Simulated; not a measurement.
# Effective band structure of EuZnGe, part 3 of 3

How much of the parent's band structure survives the superstructure in EuZnGe? Spin–orbit coupling is left out of the bands unless a step names it.

DFT, LDA+U, plane-wave PAW, default files, scalar-relativistic (the session's first sound run).

So far. Step 2 (Effective bands): The DOS rests on a finite mesh, so a small value at the Fermi level is uncertain. At the Fermi level the DOS is 1.10 states/eV a cell, and on the broadened curves Eu 5d holds 54 % of the total there.

**4. Other settings: kpoints.mp_grid.shift = [0.5, 0.5, 0.5]**

This step: DFT, LDA+U, plane-wave PAW, default files, scalar-relativistic; changed: kpoints.mp_grid.shift = [0.5, 0.5, 0.5].

Some settings are changed to see whether the read-outs move.

File input.yaml:

```yaml
crystal:
  lattice:
    - [4.2801082499, 0.0, 0.0]
    - [-2.140054125, 3.7066824754, 0.0]
    - [0.0, 0.0, 8.66232078]
  atoms:
    - { symbol: Eu, position: [0.0, 0.0, 0.0], spin: 7.0 }
    - { symbol: Eu, position: [0.0, 0.0, 0.5], spin: 7.0 }
    - { symbol: Ge, position: [0.3333333333, 0.6666666667, 0.75] }
    - { symbol: Ge, position: [0.6666666667, 0.3333333333, 0.25] }
    - { symbol: Zn, position: [0.3333333333, 0.6666666667, 0.25] }
    - { symbol: Zn, position: [0.6666666667, 0.3333333333, 0.75] }
magnetization:
  spin_polarized: true
kpoints:
  mp_grid: { grid: [12, 12, 4], shift: [0.5, 0.5, 0.5] }
scf:
  occupations: { method: fermi_dirac, width: 0.05 }
  n_extra_bands: 10
hamiltonian:
  xc: lda
  pseudopotentials: { kind: paw }
  hubbard: [{ species: Eu, l: f, u_eff: 6 }]
output:
  forces: true
  stress: true
  eigenstates:
    kpoints:
      - [0.0, 0.0, 0.0]
      - [0.125, 0.0, 0.0]
      - [0.25, 0.0, 0.0]
      - [0.375, 0.0, 0.0]
      - [0.5, 0.0, 0.0]
      - [0.4166665, 0.1666665, 0.0]
      - [0.333333, 0.333333, 0.0]
      - [0.24999975, 0.24999975, 0.0]
      - [0.1666665, 0.1666665, 0.0]
      - [0.08333325, 0.08333325, 0.0]
      - [0.0, 0.0, 0.25]
      - [0.0, 0.0, 0.5]
      - [0.0, 0.0, -0.25]
    e_range: [-9.0, 4.0]
    unfold: { supercell_matrix: [[1, 0, 0], [0, 1, 0], [0, 0, 2]] }
```

On the command line:

```sh
> dft run input.yaml --threads 4 --pin off --max-ram 10240MiB --backend cpu --events-out ev --progress --plain --runs-dir out
```

Numbers of over 12 decimals in the logs are rounded to 6 here.

The log of the run:

```text
Warning: crystal.symmetry: narrowed to the stabiliser of the k-point mesh — unitary ops 24 → 8; excluded 16 operations that carry a point of the 12×12×4 mesh (shift [0.5, 0.5, 0.5]) off the mesh (the run samples exactly the mesh kpoints.mp_grid names, as under crystal.symmetry.detect: false, and its converged state has the mesh's symmetry, not the crystal's; ε∞, the Born charges and the force constants of a linear response (`dielectric:` by the response, `phonons.method: dfpt`) are averaged over those of the crystal's operations that the state keeps within a tolerance, where `mesh_tensors`, `unaveraged_element` or `gamma_mean_max_change_ev_ang2` stands beside them; [rest of the remark cut]
[...]
Crystal: 6 atoms, lattice volume = 137.428 Å³
Basis set: ecut = 420 eV, 2663 PW (Γ)
Bands: 61, of which v1, the nominal top of the filled ones, is band 43 counted from 1 (42 counted from 0)
Symmetry: 8 space group operations
k-points: 84 of 576
[...]
SCF iter   1: F=—  HF=-32055.427503 eV  |F-HF|=—  |Δ(HF+E_count)|=         —  Δρ=4.93e-2 (↑4.93e-2 ↓3.13e-2)  dr2=4.22e0  dr2_m=1.03e0  M=14.079 μB ∫|m|=14.239 μB  β_m=0.30  ethr=3.10e-3  ⟨swp⟩=6.1  Hψ=40168  notcnv=0  defer=240
[...]
SCF iter   9: F=—  HF=-32058.192487 eV  |F-HF|=—  |Δ(HF+E_count)|=   6.02e-5  Δρ=1.43e-4 (↑1.43e-4 ↓3.72e-5)  dr2=3.30e-5  dr2_m=5.09e-6  M=14.106 μB ∫|m|=14.334 μB  β_m=0.90  ethr=3.64e-7  ⟨swp⟩=2.2  Hψ=19744  notcnv=0
Bands: 53, of which v1, the nominal top of the filled ones, is band 43 counted from 1 (42 counted from 0)
[...]
SCF iter   7: F=-32058.192510 eV  HF=-32058.192510 eV  |F-HF|=6.14e-9  |Δ(HF+E_count)|=   9.50e-8  Δρ=1.64e-6 (↑1.64e-6 ↓1.10e-6)  dr2=1.10e-8  dr2_m=6.37e-10  M=14.106 μB ∫|m|=14.334 μB  ethr=1.16e-10  ⟨swp⟩=5.9  Hψ=41961  notcnv=0
SCF 1 converged in 7 iterations: F = -32058.192510 eV  dr2 = 1.10e-8
[...]
SCF converged after 16 iterations (9 of them in the search for the orbital order of the open f shells)
Magnetization: 14.1064 μB (50.0532 up, 35.9468 down)
Absolute magnetization: 14.3353 μB (∫|ρ↑−ρ↓|, with the PAW one-centre terms)
[...]
Per-site moments (μB) at R_I (Å): [(6.913814, 1.355374), (6.913814, 1.355374), (-0.033642, 1.019338), (-0.033642, 1.019338), (-0.00061036, 1.019338), (-0.00061036, 1.019338)]
Free energy (F): -32058.192510 eV
[...]
Internal energy: -32058.181543 eV  (E = F + TS)
E sigma→0 (E₀):  -32058.187026 eV
Entropy (-TS):   -0.010968 eV (-1.828 meV/atom)
Fermi energy:    10.308165 eV
[...]
--- Forces (eV/Å), atoms counted from 1 ---
  atom   1  Eu     0.00000000     0.00000000    -0.00000000
  atom   2  Eu     0.00000000     0.00000000    -0.00000000
  atom   3  Ge    -0.00294731     0.00170163    -0.00000000
  atom   4  Ge     0.00294731    -0.00170163     0.00000000
  atom   5  Zn    -0.00397851     0.00229700    -0.00000000
  atom   6  Zn     0.00397851    -0.00229700     0.00000000
  max |Σ_I F_I| component: 5.55e-17 eV/Å
--- Stress (GPa, compression-positive) ---
       -2.831506       0.054837      -0.000000
        0.054837      -2.768186       0.000000
       -0.000000       0.000000      -2.600926
  P = ⅓ Tr σ = -2.7335 GPa (-27.335 kbar)
--- Band table (eV; the first three rows and the last of 168) ---
  k-point 0 ↑: bands = [... 39 lower, 8.4117, 8.4170, 8.4570, 8.4586, 8.4684, 8.4726, 9.4318, 9.7904, ... 6 higher]
  k-point 1 ↑: bands = [... 39 lower, 8.4013, 8.4234, 8.4327, 8.4508, 8.4709, 8.4720, 8.7895, 9.6649, ... 6 higher]
  k-point 2 ↑: bands = [... 39 lower, 8.4048, 8.4240, 8.4451, 8.4496, 8.4548, 8.4604, 8.7780, 9.2613, ... 6 higher]
  k-point 83 ↓: bands = [... 39 lower, 12.1969, 15.0878, 15.5706, 15.7002, 15.9789, 16.0990, 16.3971, 16.4620, ... 6 higher]
Occupation matrices written to <dir>
```

It took 82 s on 4 threads of Arm Neoverse V2, shared host; peak memory 1.4 GiB; 5.1 min of CPU time.

Numbers from this step:

- free energy: -32058.1925 eV
- energy at zero smearing: -32058.1870 eV
- smearing term TS: 0.01097 eV
- Fermi energy: 10.31 eV
- absolute magnetization: 14.34 μB
- site moments: 6.914, 6.914, -0.03364, -0.03364, -6.10e-4, -6.10e-4 μB
- symmetry operations: 8
- pressure: -2.734 GPa

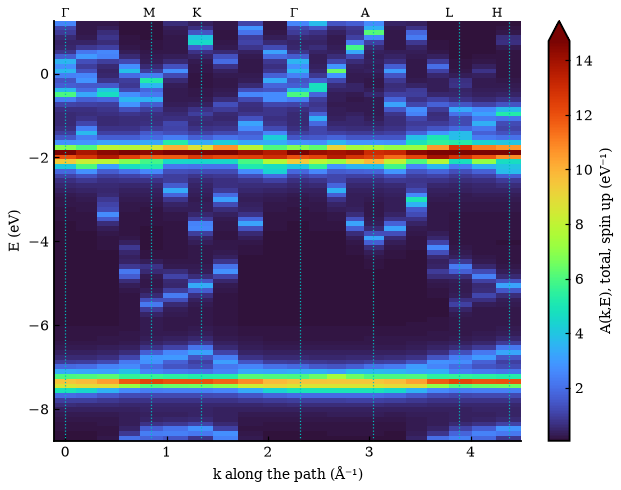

A(k,E), total, spin up over k along the path and E. Zero: Fermi level.

Peaks of A(k,E) at the labelled points: for each region the eleven nearest the zero at most, each over 6 % of that point's highest, and the highest may be left out; weight and spread sum the levels within three half widths or 0.3 eV, so near peaks share levels. Peaks of the spectral function, the first 40 of 55 rows:

```tsv
point	weight on	E (eV)	A (1/eV)	weight near the peak	rms spread of levels (eV)
Γ	total	-7.46	16.92	9.05	0.091
Γ	total	-7.32	18.95	9.919	0.126
Γ	total	-1.9	15.5	6.994	0.096
Γ	total	-0.46	8.192	3.793	0.086
Γ	total	-0.32	8.74	4.726	0.131
Γ	total	0.02	5.189	2.826	0.167
Γ	total	0.26	4.191	1.893	0.122
Γ	total	0.72	3.933	1.141	0.083
Γ	total	1.08	4.367	2.207	0.107
M	total	-7.34	24.59	7.999	0.023
M	total	-6.86	5.377	2.163	0.082
M	total	-6.74	5.245	2.163	0.082
M	total	-5.46	3.404	1.41	0.062
M	total	-5.4	3.405	1.41	0.062
M	total	-1.88	14.49	6.035	0.066
M	total	-0.94	3.979	1.29	0.116
M	total	-0.62	4.103	1.08	0.051
M	total	-0.18	5.819	1.796	0.036
M	total	0.16	5.335	1.75	0.041
K	total	-7.34	24.27	8.003	0.025
K	total	-6.6	6.526	1.931	0.014
K	total	-5.04	4.393	2.087	0.081
K	total	-4.92	4.452	2.087	0.081
K	total	-3.64	3.821	1.981	0.113
K	total	-3.42	3.842	1.981	0.113
K	total	-1.9	19.66	6.994	0.039
K	total	0.8	6.217	3.452	0.153
K	total	1.1	5.952	1.68	0
A	total	-7.46	16.91	8.95	0.09
A	total	-7.32	18.79	10.08	0.133
A	total	-3.94	3.607	1.98	0.135
A	total	-3.66	3.624	1.98	0.135
A	total	-2.02	12.69	7.006	0.1
A	total	-1.86	13.13	7.006	0.1
A	total	0.68	7.076	2.922	0.14
A	total	0.98	7.219	2.154	0.084
L	total	-6.86	5.21	1.837	0.081
L	total	-5.46	1.561	0.59	0.062
L	total	-5.4	1.557	0.59	0.062
L	total	-4.64	2.985	1.557	0.12
```

Levels are drawn here with a half width of 0.1 eV, so heights of A(k,E) don't compare between steps with other widths.

The free energy moves by 0.4 meV an atom against the base run.

**5. What came out**

```yaml
least_gap_of_the_main_run_on_its_meshes_and_path: under 0.05 eV or none
weight_of_the_stored_levels_near_the_edges_6_ev_each_way_at_most_held_by_levels_of_under_half_a_state: 3 %, in 2.3 levels a point
strongest_listed_peak_within_13_ev_of_the_zero_at_1486p7_ev: 1.9 eV binding, mostly Eu 4f
strongest_listed_peak_within_13_ev_of_the_zero_at_21p2_ev: 7.3 eV binding, mostly Zn 3d
eu_4f_centre_of_the_filled_part: -1.89 eV (7.0 states an atom)
```

What this shows: In EuZnGe, 85 % of the unfolded weight of the stored levels near the edges (6 eV each way at most) lies in levels of weight 0.8 or more, which follow one band of the small cell, and 3 % in levels under 0.5 (counting the strongest levels, 40 or so a point); close or degenerate levels can share a band's weight without a visible splitting, and the cell has no clear gap on its mesh. At 21.2 eV the valence spectrum has its highest listed peaks within 10.8 eV at 0.8 eV (Eu 5d), 1.9 eV (mixed, Eu 4f leading) and 7.3 eV (Zn 3d). At 1486.7 eV the valence spectrum has its highest listed peaks within 13 eV at 1.9 eV (Eu 4f) and 7.3 eV (Zn 3d). The shell named is the one with most of the intensity, cross sections included, not always the one with most states there. The state is magnetic, reached from one typed start; no other magnetic start was tried. The structure comes from a computed Materials Project entry, not from a measurement. Band theory can't give the multiplets or the screened and unscreened peaks that open f shells show in photoemission, so the f part is a rough guide. Spin–orbit coupling is left out, which matters for the heavy atoms here. The small cell is a construct: the lattice that results if the sites told apart by the superstructure are taken as alike. No such crystal need exist. Point labels of the unfolded spectra are those of the small cell's ideal zone; band tables of other cells use their own zones, and a strained cell shifts the points a little. In an ordered cell, fractional weights come from the new period, which folds the small cell's bands onto each other and mixes them.

[Logs are printed without paths, hosts, clocks, repeated set-up lines and the standing remarks that a program may print on its own settings, such as how far it seeks lower states.]

[Hosts, paths, dates, database ids (printed as entryN), source tags and the programs' standing remarks are cut or masked in the printed files.]

[Maps of the electrostatic potential energy from the program leave out the sawtooth potential of an applied field or a dipole correction, so their vacuum need not be flat; work functions include it.]
